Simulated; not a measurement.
# ScCo2Si2: one candidate structure, part 2 of 3

Aim: relax ScCo2Si2 from this start, structure listed in a database for this formula (I4/mmm, No. 139), and see where it ends.

DFT PBEsol, scalar-relativistic, plane waves, PAW. The steps go on from the part before.

**3. Relaxing cell and atoms**

The input, input.yaml:

```yaml
crystal:
  lattice:
    - [-1.8746087095, 1.8746087095, 4.76953987]
    - [1.8746087095, -1.8746087095, 4.76953987]
    - [1.8746087095, 1.8746087095, -4.76953987]
  atoms:
    - { symbol: Sc, position: [0.0, 0.0, 0.0] }
    - { symbol: Co, position: [0.25, 0.75, 0.5] }
    - { symbol: Co, position: [0.75, 0.25, 0.5] }
    - { symbol: Si, position: [0.62471662, 0.62471662, 0.0] }
    - { symbol: Si, position: [0.37528338, 0.37528338, 0.0] }
basis:
  ecutwfc: 420
kpoints:
  mp_grid: { grid: [14, 14, 14] }
hamiltonian:
  xc: pbesol
scf:
  occupations: { method: gaussian, width: 0.1 }
output:
  forces: true
  stress: true
  eigenvalues: true
  write_density: true
  write_potential: true
  elf: true
  volumetric_format: npy
relax:
  adjacent_minimum: "off"
  f_tol: 0.01
  max_steps: 80
  cell: { stress_tol: 0.05 }
```

The run is started by

```sh
$ dft run input.yaml --threads 1 --pin off --max-ram 2560MiB --backend cpu --events-out ev --progress --plain --runs-dir out
```

The program printed:

```text
Warning: RAYON_NUM_THREADS=1 ignored (pool sized by the plan → 1); use --threads N
Engine: dft, aarch64-unknown-linux-gnu
Pseudopotentials: kind: paw
Pseudopotential: Sc, paw, valence charge 11, recommended cutoff 420 eV (normal), Sc.paw
Pseudopotential: Co, paw, valence charge 17, recommended cutoff 420 eV (normal), Co.paw
Pseudopotential: Si, paw, valence charge 4, recommended cutoff 420 eV (normal), Si.paw
Functional definition: PBEsol
  exchange = pbesol_x
  correlation = pbesol_c
Crystal: 5 atoms, lattice volume = 67.044 Å³
Basis set: ecut = 420 eV, 1299 PW (Γ), exchange–correlation on 80×80×80 points (8 copies of the dense FFT grid, shifted against one another)
Bands: 32, of which v1, the nominal top of the filled ones, is band 27 counted from 1 (26 counted from 0)
Symmetry: 16 space group operations
Space group: I4/mmm (ITA 139), of the structure as read, at distance tolerance 4.1e-5 Å
k-points: 244 of 2744
Non-local potential: Sc, projectors of the file, l = 0: 3, l = 1: 2, l = 2: 3, l = 3: 1
Non-local potential: Co, projectors of the file, l = 0: 3, l = 1: 2, l = 2: 3, l = 3: 1
Non-local potential: Si, projectors of the file, l = 0: 2, l = 1: 2, l = 2: 2
PAW form: soft (Blöchl's): semilocal exchange-correlation on the pseudo side does not see the compensation charge
PAW frozen core: Sc, regenerated for the run's functional, and the local potential with it (the file was generated under x = pbe(κ = 0.804, μ = 0.2195149727645171), c = pbe(β = 0.06672455060314922))
PAW frozen core: Co, regenerated for the run's functional, and the local potential with it (the file was generated under x = pbe(κ = 0.804, μ = 0.2195149727645171), c = pbe(β = 0.06672455060314922))
PAW frozen core: Si, regenerated for the run's functional, and the local potential with it (the file was generated under x = pbe(κ = 0.804, μ = 0.2195149727645171), c = pbe(β = 0.06672455060314922))
PAW one-centre angular grid: Sc, 590 points (default); XC on 64 Gauss nodes
PAW one-centre angular grid: Co, 590 points (default); XC on 64 Gauss nodes
PAW one-centre angular grid: Si, 110 points (default); XC on 64 Gauss nodes
Initial density: superposition of atomic densities (neutral atoms: chi_scale 0, normalization atom), corrected by the library's trained network
Initial wavefunctions: pseudopotential atomic-orbital guess
Functional: x = pbesol(κ = 0.804, μ = 0.12345679012345678), c = pbesol(β = 0.046)
SCF iter   1: F=—  HF=-13544.656404 eV  |F-HF|=—  |Δ(HF+E_count)|=         —  Δρ=1.87e-2  dr2=1.76e-1  ethr=1.77e-3  ⟨swp⟩=5.6  Hψ=30723  notcnv=0
preconditioner: auto → Kerker (q_TF=auto, 2.623 Å⁻¹)  [metal: Δε(μ)=0.011 eV  Ē_g=5.223 eV  σ=0.100 eV  W_gap=0.06  n_scr=22 (ndim 8)  ℏωp=24.4 eV  f_vac=0.000  D(μ)=2.66/eV (n_scr^D=24)]
SCF iter   2: F=—  HF=-13544.641900 eV  |F-HF|=—  |Δ(HF+E_count)|=   1.45e-2  Δρ=3.57e-3  dr2=1.30e-2  ethr=3.32e-4  ⟨swp⟩=2.0  Hψ=10822  notcnv=0  defer=117
SCF iter   3: F=—  HF=-13544.640708 eV  |F-HF|=—  |Δ(HF+E_count)|=   1.19e-3  Δρ=1.46e-3  dr2=3.30e-3  ethr=2.45e-5  ⟨swp⟩=1.0  Hψ=7668  notcnv=0  defer=117
SCF iter   4: F=—  HF=-13544.640255 eV  |F-HF|=—  |Δ(HF+E_count)|=   4.54e-4  Δρ=4.33e-4  dr2=1.33e-4  ethr=6.22e-6  ⟨swp⟩=2.1  Hψ=9205  notcnv=0  defer=117
SCF iter   5: F=—  HF=-13544.640228 eV  |F-HF|=—  |Δ(HF+E_count)|=   2.69e-5  Δρ=1.50e-4  dr2=1.17e-5  ethr=2.51e-7  ⟨swp⟩=2.0  Hψ=10783  notcnv=0  defer=117
SCF iter   6: F=—  HF=-13544.640229 eV  |F-HF|=—  |Δ(HF+E_count)|=   1.06e-6  Δρ=5.84e-5  dr2=2.00e-6  ethr=2.20e-8  ⟨swp⟩=2.5  Hψ=13668  notcnv=0  defer=117
SCF iter   7: F=—  HF=-13544.640229 eV  |F-HF|=—  |Δ(HF+E_count)|=   2.25e-7  Δρ=1.43e-5  dr2=1.10e-7  ethr=3.77e-9  ⟨swp⟩=2.1  Hψ=13359  notcnv=0  defer=117
SCF iter   8: F=-13544.640229 eV  HF=-13544.640229 eV  |F-HF|=1.12e-8  |Δ(HF+E_count)|=   7.48e-9  Δρ=5.64e-6  dr2=1.87e-8  ethr=1.89e-10  ⟨swp⟩=9.6  Hψ=48298  notcnv=0
the search or the solves at the SCF's close seem to have found levels that the self-consistency loop had missed (the run counts 1). By its estimate they hold under 1e-12 electrons; where the run keeps them, the occupations were computed again with them
SCF 1 converged in 8 iterations: F = -13544.640229 eV  dr2 = 1.87e-8
relax step   1: F+E_penalty+E_count = -13544.64022851 eV  Δ(F+E_penalty+E_count) = +0.000e0 eV  max|allowed force component| = 6.622e-2 eV/Å  Δτ_max = 0.0000 Å  P = -1.982 GPa  Ω = 67.044 Å³  (8 SCF iters, dr2 threshold 1.00e-7 eV, accepted)
Crystal: 5 atoms, lattice volume = 66.350 Å³
Initial density: handed on by an earlier stage of this run
Initial wavefunctions: those handed on with the density
iter 1 solved again at ethr=2.09e-5 eV; its pass at ethr=3.10e-3 eV (dr2=1.11e-2 eV) is discarded
SCF iter   1: F=—  HF=-13544.647503 eV  |F-HF|=—  |Δ(HF+E_count)|=         —  Δρ=4.26e-3  dr2=1.08e-2  ethr=2.09e-5  ⟨swp⟩=1.7  Hψ=35188  notcnv=0
preconditioner: auto → Kerker (q_TF=auto, 2.628 Å⁻¹)  [metal: Δε(μ)=0.005 eV  Ē_g=5.287 eV  σ=0.100 eV  W_gap=0.03  n_scr=22 (ndim 8)  ℏωp=24.5 eV  f_vac=0.000  D(μ)=2.67/eV (n_scr^D=24)]
SCF iter   2: F=—  HF=-13544.646709 eV  |F-HF|=—  |Δ(HF+E_count)|=   7.95e-4  Δρ=9.51e-4  dr2=9.65e-4  ethr=2.03e-5  ⟨swp⟩=1.1  Hψ=7835  notcnv=0
SCF iter   3: F=—  HF=-13544.646584 eV  |F-HF|=—  |Δ(HF+E_count)|=   1.24e-4  Δρ=3.89e-4  dr2=1.81e-4  ethr=1.82e-6  ⟨swp⟩=1.0  Hψ=7812  notcnv=0
SCF iter   4: F=—  HF=-13544.646583 eV  |F-HF|=—  |Δ(HF+E_count)|=   1.36e-6  Δρ=1.71e-4  dr2=1.16e-5  ethr=3.42e-7  ⟨swp⟩=2.1  Hψ=9514  notcnv=0
SCF iter   5: F=—  HF=-13544.646582 eV  |F-HF|=—  |Δ(HF+E_count)|=   1.45e-6  Δρ=5.38e-5  dr2=1.23e-6  ethr=2.20e-8  ⟨swp⟩=2.0  Hψ=10836  notcnv=0
SCF iter   6: F=-13544.646581 eV  HF=-13544.646582 eV  |F-HF|=2.46e-7  |Δ(HF+E_count)|=   1.16e-7  Δρ=2.57e-5  dr2=3.69e-7  ethr=9.43e-10  ⟨swp⟩=9.1  Hψ=52917  notcnv=0
SCF 2 converged in 6 iterations: F = -13544.646581 eV  dr2 = 3.69e-7
relax step   2: F+E_penalty+E_count = -13544.64658132 eV  Δ(F+E_penalty+E_count) = -6.353e-3 eV  max|allowed force component| = 2.179e-2 eV/Å  Δτ_max = 0.0073 Å  P = -0.360 GPa  Ω = 66.350 Å³  energy of the carried Pulay correction = +3.685e-4 eV  (6 SCF iters, dr2 threshold 5.00e-7 eV, accepted)
Crystal: 5 atoms, lattice volume = 66.225 Å³
Basis set: ecut = 420 eV, 1283 PW (Γ), exchange–correlation on 80×80×80 points (8 copies of the dense FFT grid, shifted against one another)
iter 1 solved again at ethr=1.89e-7 eV; its pass at ethr=3.10e-3 eV (dr2=1.00e-4 eV) is discarded
SCF iter   1: F=—  HF=-13544.646814 eV  |F-HF|=—  |Δ(HF+E_count)|=         —  Δρ=4.83e-4  dr2=1.09e-4  ethr=1.89e-7  ⟨swp⟩=2.1  Hψ=34738  notcnv=0
preconditioner: auto → Kerker (q_TF=auto, 2.629 Å⁻¹)  [metal: Δε(μ)=0.012 eV  Ē_g=5.306 eV  σ=0.100 eV  W_gap=0.07  n_scr=22 (ndim 8)  ℏωp=24.6 eV  f_vac=0.000  D(μ)=2.67/eV (n_scr^D=24)]
SCF iter   2: F=—  HF=-13544.646801 eV  |F-HF|=—  |Δ(HF+E_count)|=   1.27e-5  Δρ=8.70e-5  dr2=3.96e-6  ethr=1.89e-7  ⟨swp⟩=2.2  Hψ=9356  notcnv=0
SCF iter   3: F=—  HF=-13544.646801 eV  |F-HF|=—  |Δ(HF+E_count)|=   7.74e-7  Δρ=3.41e-5  dr2=5.88e-7  ethr=7.48e-9  ⟨swp⟩=2.0  Hψ=10082  notcnv=0
SCF iter   4: F=—  HF=-13544.646801 eV  |F-HF|=—  |Δ(HF+E_count)|=   5.83e-8  Δρ=2.40e-5  dr2=3.93e-7  ethr=1.11e-9  ⟨swp⟩=2.0  Hψ=11338  notcnv=0
iter 5 did not close the SCF: its close was put off for the readings that it lacked (scf_convergence_deferred on its scf_iter line)
SCF iter   5: F=-13544.646801 eV  HF=-13544.646801 eV  |F-HF|=1.02e-8  |Δ(HF+E_count)|=   3.69e-8  Δρ=3.29e-6  dr2=1.21e-8  ethr=7.42e-10  ⟨swp⟩=1.0  Hψ=7812  notcnv=0
SCF iter   6: F=-13544.646801 eV  HF=-13544.646801 eV  |F-HF|=1.56e-9  |Δ(HF+E_count)|=   1.98e-9  Δρ=1.66e-6  dr2=1.58e-9  ethr=2.28e-11  ⟨swp⟩=5.2  Hψ=42196  notcnv=0
SCF 3 converged in 6 iterations: F = -13544.646801 eV  dr2 = 1.58e-9
relax step   3: F+E_penalty+E_count = -13544.64680063 eV  Δ(F+E_penalty+E_count) = -2.193e-4 eV  max|allowed force component| = 1.198e-2 eV/Å  Δτ_max = 0.0001 Å  P = -0.024 GPa  Ω = 66.225 Å³  energy of the carried Pulay correction = +4.353e-4 eV  (6 SCF iters, dr2 threshold 3.59e-7 eV, accepted)
Crystal: 5 atoms, lattice volume = 66.219 Å³
iter 1 solved again at ethr=5.58e-9 eV; its pass at ethr=3.10e-3 eV (dr2=2.96e-6 eV) is discarded
SCF iter   1: F=—  HF=-13544.646811 eV  |F-HF|=—  |Δ(HF+E_count)|=         —  Δρ=5.29e-5  dr2=2.94e-6  ethr=5.58e-9  ⟨swp⟩=2.5  Hψ=33067  notcnv=0
preconditioner: auto → Kerker (q_TF=auto, 2.629 Å⁻¹)  [metal: Δε(μ)=0.013 eV  Ē_g=5.307 eV  σ=0.100 eV  W_gap=0.07  n_scr=22 (ndim 8)  ℏωp=24.6 eV  f_vac=0.000  D(μ)=2.67/eV (n_scr^D=24)]
SCF iter   2: F=—  HF=-13544.646809 eV  |F-HF|=—  |Δ(HF+E_count)|=   1.47e-6  Δρ=2.53e-5  dr2=1.06e-6  ethr=5.54e-9  ⟨swp⟩=1.0  Hψ=7808  notcnv=0
SCF iter   3: F=—  HF=-13544.646809 eV  |F-HF|=—  |Δ(HF+E_count)|=   1.78e-7  Δρ=9.90e-6  dr2=1.08e-7  ethr=2.00e-9  ⟨swp⟩=2.1  Hψ=9341  notcnv=0
iter 4 did not close the SCF: its close was put off for the readings that it lacked (scf_convergence_deferred on its scf_iter line)
SCF iter   4: F=-13544.646809 eV  HF=-13544.646809 eV  |F-HF|=5.02e-9  |Δ(HF+E_count)|=   1.19e-8  Δρ=4.75e-6  dr2=8.51e-9  ethr=2.04e-10  ⟨swp⟩=2.1  Hψ=9924  notcnv=0
iter 5 did not close the SCF: its close was put off for the readings that it lacked (scf_convergence_deferred on its scf_iter line)
SCF iter   5: F=-13544.646809 eV  HF=-13544.646809 eV  |F-HF|=1.05e-9  |Δ(HF+E_count)|=  3.06e-10  Δρ=1.39e-6  dr2=8.67e-10  ethr=1.61e-11  ⟨swp⟩=2.0  Hψ=10687  notcnv=0
SCF iter   6: F=-13544.646809 eV  HF=-13544.646809 eV  |F-HF|=9.46e-11  |Δ(HF+E_count)|=  2.80e-10  Δρ=4.50e-7  dr2=1.52e-10  ethr=1.64e-12  ⟨swp⟩=4.5  Hψ=40663  notcnv=0
SCF 4 converged in 6 iterations: F = -13544.646809 eV  dr2 = 1.52e-10
relax step   4: F+E_penalty+E_count = -13544.64680889 eV  Δ(F+E_penalty+E_count) = -8.259e-6 eV  max|allowed force component| = 2.765e-3 eV/Å  Δτ_max = 0.0004 Å  P = -0.001 GPa  Ω = 66.219 Å³  energy of the carried Pulay correction = +4.380e-4 eV  (6 SCF iters, dr2 threshold 8.97e-9 eV, accepted)
Initial wavefunctions: pseudopotential atomic-orbital guess (no wavefunctions were taken with the density)
iter 1 solved again at ethr=2.01e-7 eV; its pass at ethr=3.10e-3 eV (dr2=1.07e-4 eV) is discarded
SCF iter   1: F=—  HF=-13544.646419 eV  |F-HF|=—  |Δ(HF+E_count)|=         —  Δρ=4.66e-5  dr2=2.56e-7  ethr=2.01e-7  ⟨swp⟩=3.0  Hψ=50927  notcnv=0
preconditioner: auto → Kerker (q_TF=auto, 2.629 Å⁻¹)  [metal: Δε(μ)=0.013 eV  Ē_g=5.306 eV  σ=0.100 eV  W_gap=0.07  n_scr=22 (ndim 8)  ℏωp=24.6 eV  f_vac=0.000  D(μ)=2.67/eV (n_scr^D=24)]
SCF iter   2: F=—  HF=-13544.646417 eV  |F-HF|=—  |Δ(HF+E_count)|=   2.14e-6  Δρ=3.76e-5  dr2=3.70e-7  ethr=4.83e-10  ⟨swp⟩=2.0  Hψ=14220  notcnv=0
SCF iter   3: F=—  HF=-13544.646417 eV  |F-HF|=—  |Δ(HF+E_count)|=   7.66e-8  Δρ=1.53e-5  dr2=7.56e-8  ethr=4.83e-10  ⟨swp⟩=2.1  Hψ=13727  notcnv=0
SCF iter   4: F=—  HF=-13544.646417 eV  |F-HF|=—  |Δ(HF+E_count)|=   5.33e-9  Δρ=1.09e-6  dr2=1.97e-10  ethr=1.43e-10  ⟨swp⟩=2.0  Hψ=10327  notcnv=0
SCF iter   5: F=—  HF=-13544.646417 eV  |F-HF|=—  |Δ(HF+E_count)|=   1.82e-9  Δρ=6.22e-7  dr2=2.51e-10  ethr=1.00e-12  ⟨swp⟩=2.0  Hψ=14307  notcnv=0
SCF iter   6: F=-13544.646417 eV  HF=-13544.646417 eV  |F-HF|=1.09e-11  |Δ(HF+E_count)|=  1.82e-12  Δρ=1.00e-7  dr2=7.15e-12  ethr=1.00e-12  ⟨swp⟩=4.6  Hψ=34336  notcnv=0
SCF 5 converged in 6 iterations: F = -13544.646417 eV  dr2 = 7.15e-12
relax step   5: F+E_penalty+E_count = -13544.64641711 eV  Δ(F+E_penalty+E_count) = +3.918e-4 eV  max|allowed force component| = 2.674e-3 eV/Å  Δτ_max = 0.0000 Å  P = -0.012 GPa  Ω = 66.219 Å³  stress off target by 1.93e-2 GPa  SCF on the basis re-selected at this cell (its energy is not comparable with the rows above)  (6 SCF iters)
basis re-selected at this cell: Δ(F+E_penalty+E_count) = +3.918e-4 eV, ΔP = -0.011 GPa vs the last step (what re-selecting the basis moved, of the pressure what is left beyond the Pulay correction that the steps carried, after the strain that the cell walked since its last selection, with what the two solves' SCF thresholds leave and, on support functions, any second-order correction that the steps lacked; it is no measure of the basis error at this ecutwfc). This SCF's stress stands 1.93e-2 GPa from its target on what of the cell is left free (relax.cell.stress_tol is 5.00e-2 GPa) and its largest allowed force component is 2.67e-3 eV/Å (relax.f_tol is 1.00e-2 eV/Å): within both
SCF converged after 6 iterations
Free energy (F): -13544.646417 eV
Harris-Foulkes:  -13544.646417 eV  (|F-HF|=1.09e-11)
Internal energy: -13544.633049 eV  (E = F + TS)
E sigma→0 (E₀):  -13544.639733 eV
Entropy (-TS):   -0.013368 eV (-2.674 meV/atom)
Fermi energy:    14.014173 eV
--- Per-component energies (eV) ---
  E_band       = -695.131433
  E_kinetic    = 1267.539411
  E_local      = -8674.461113  (includes V_loc(G=0)·N_el)
  E_nonlocal   = 1046.064716
  E_hartree    = 3703.487193
  E_xc         = -536.207620
  E_vxc        = -641.751431  (∫ρ·V_xc dr)
  E_paw        = -4897.023981  (= ΣΔE_a)
  E_vpaw       = -1099.497771  (= ΣTr[D̂ρ^β])
  E_aug_tail   = 0.000112  (compensation charges beyond the density's cutoff)
  E_ewald      = -5454.600752
  E_core_change = 0.568985  (= ΣΔE_core)
  E_smearing   = -0.013368  (= −TS)
  E_closure    = 0.000000  (closes the sum)
  Σ components = -13544.646417   (vs F -13544.646417, Δ=0.00e0)
--- Forces (eV/Å), atoms counted from 1 ---
  atom   1  Sc     0.00000000     0.00000000     0.00000000
  atom   2  Co    -0.00000000    -0.00000000     0.00000000
  atom   3  Co     0.00000000    -0.00000000    -0.00000000
  atom   4  Si    -0.00000000    -0.00000000     0.00267362
  atom   5  Si     0.00000000    -0.00000000    -0.00267362
  max |Σ_I F_I| component: 4.24e-17 eV/Å
--- Stress (GPa, compression-positive) ---
       -0.019271      -0.000000       0.000000
       -0.000000      -0.019271      -0.000000
        0.000000      -0.000000       0.001819
  P = ⅓ Tr σ = -0.0122 GPa (-0.122 kbar)
--- Band table (eV; the first three rows and the last of 244) ---
  k-point 0: bands = ["-80.5578", "-80.5397", "-44.0775", "-44.0775", "-43.9858", "-43.9858", "-43.9311", "-43.9111", "-35.1746", "-13.8950", "-13.8950", "-13.8949", "2.5194", "7.2094", "7.9611", "10.5329", "10.5329", "10.8419", "10.8504", "12.1910", "12.1910", "12.6922", "12.7369", "13.2560", "13.3722", "13.3722", "13.5713", "14.0597", "16.0628", "16.4228", "16.4228", "17.3363"]
  k-point 1: bands = ["-80.5573", "-80.5401", "-44.0781", "-44.0725", "-43.9909", "-43.9853", "-43.9306", "-43.9116", "-35.1742", "-13.8986", "-13.8979", "-13.8942", "2.6216", "7.2043", "8.0520", "10.3746", "10.5399", "10.8682", "10.9198", "11.9132", "12.2410", "12.6761", "12.7436", "13.1983", "13.2352", "13.3285", "13.5222", "14.2088", "15.3502", "16.5688", "16.7386", "17.5502"]
  k-point 2: bands = ["-80.5561", "-80.5414", "-44.0796", "-44.0587", "-44.0053", "-43.9841", "-43.9291", "-43.9129", "-35.1730", "-13.9084", "-13.9062", "-13.8922", "2.9175", "7.1967", "8.2961", "10.0310", "10.5591", "10.9511", "11.0433", "11.2396", "12.3370", "12.6332", "12.7125", "13.0453", "13.0664", "13.2106", "13.4022", "14.3970", "14.6133", "16.8909", "16.9057", "17.4035"]
  k-point 243: bands = ["-80.5579", "-80.5397", "-44.0775", "-44.0775", "-43.9858", "-43.9858", "-43.9312", "-43.9111", "-35.1743", "-13.8998", "-13.8948", "-13.8948", "3.9855", "4.0727", "9.1346", "10.6057", "10.6057", "10.8910", "11.2465", "11.6768", "11.8394", "11.8394", "13.3800", "13.6966", "13.6966", "13.8309", "14.0596", "14.9212", "15.9327", "16.3869", "16.3869", "17.8928"]
--- Relaxed structure (4 steps of the walk, 4 accepted, 1 SCFs on fresh bases) ---
  F+E_penalty+E_count = -13544.64641711 eV   max|allowed force component| = 2.674e-3 eV/Å   (the final SCF, on the basis selected at the relaxed cell)
  cell:  # Å, volume = 66.2194 Å³
    - [-1.863745749798939, 1.863745749798939, 4.765979448466548]
    - [1.863745749798939, -1.863745749798939, 4.765979448466548]
    - [1.863745749798939, 1.863745749798939, -4.765979448466548]
  atoms:
    - { symbol: Sc, position: [3.6939171876320785e-20, 3.6939171876320966e-20, 2.47573787138778e-34] }
    - { symbol: Co, position: [0.2500000000000001, 0.75, 0.5] }
    - { symbol: Co, position: [0.75, 0.2500000000000001, 0.5] }
    - { symbol: Si, position: [0.6239954323768819, 0.6239954323768819, -3.3264254729799373e-35] }
    - { symbol: Si, position: [0.3760045676231181, 0.3760045676231181, -4.3526467892324416e-35] }
```

Run time: 3.1 min. Hardware: 1 thread of Arm Neoverse V2, shared host; peak memory 0.7 GiB.

Step by step:

| step | E - E(step 1) (eV/cell) | largest force component (eV/Å) | pressure (GPa) | volume (Å³) |
| --- | --- | --- | --- | --- |
| 1 | 0.0000 | 0.0662 | -1.98 | 67.04 |
| 2 | -0.0064 | 0.0218 | -0.36 | 66.35 |
| 3 | -0.0066 | 0.0120 | -0.02 | 66.22 |
| 4 | -0.0066 | 0.0028 | 0.00 | 66.22 |
| 5 | -0.0062 | 0.0027 | -0.01 | 66.22 |

Step 1 is the start. Step 5 repeats the geometry before it on a plane-wave basis chosen anew for that cell, so its energy need not be comparable with the rows above.

Lengths and angles in the start's conventional setting:

|  | before | after | change |
| --- | --- | --- | --- |
| a (Å) | 3.749 | 3.727 | -0.6 % |
| b (Å) | 3.749 | 3.727 | -0.6 % |
| c (Å) | 9.539 | 9.532 | -0.1 % |
| volume (Å³/atom) | 13.41 | 13.24 | -1.2 % |
| shortest distance (Å) | 2.223 | 2.217 | -0.3 % |
| space group (0.01 Å) | I4/mmm | I4/mmm | same |

The run keeps the 16 symmetry operations of the start, so it could not have lowered the symmetry.

Axes a, b and c in the maps are those of this run's conventional cell (a, b, c = 3.727, 3.727, 9.532 Å).

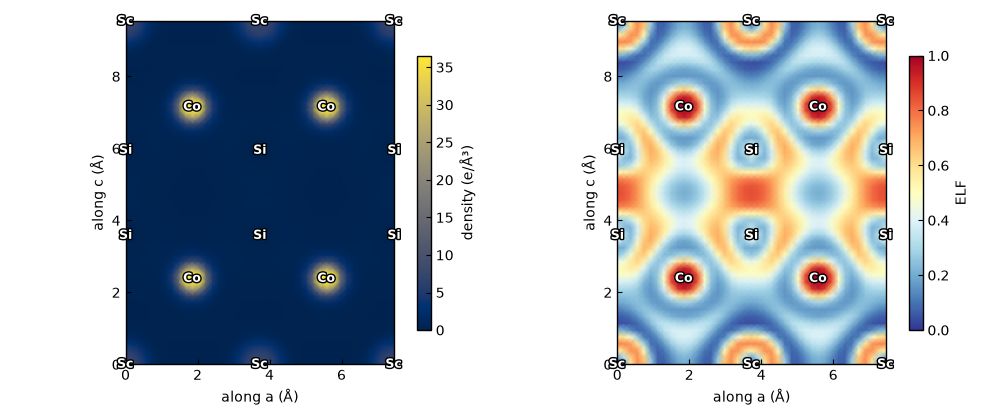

Density (left) and ELF (right) in a lattice plane of the grid's cell (edges 3.73 and 9.53 Å, at 0.000 of the third edge), which holds Sc and Co and Si. Only atoms in the plane are labelled; the density scale stops at 36.55 e/Å³. Both are smooth fields of the valence electrons: close to the nuclei they are not physical.

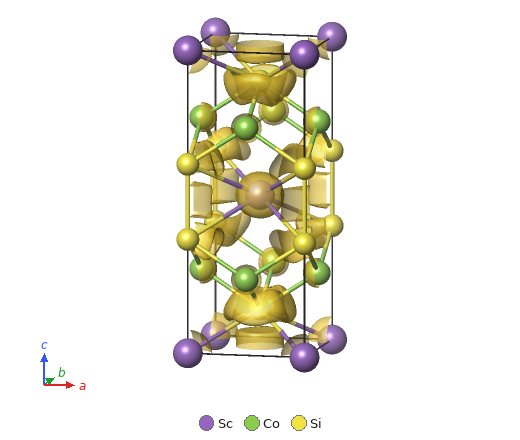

Surface of ELF = 0.65, drawn in one cell.

The highest ELF values outside the cores: 0.85 on the Si–Si line, 1.2 Å from Si; 0.71 beside Si, off the lines to its neighbours, 0.9 Å from Si.

[end of part 2 of 3]
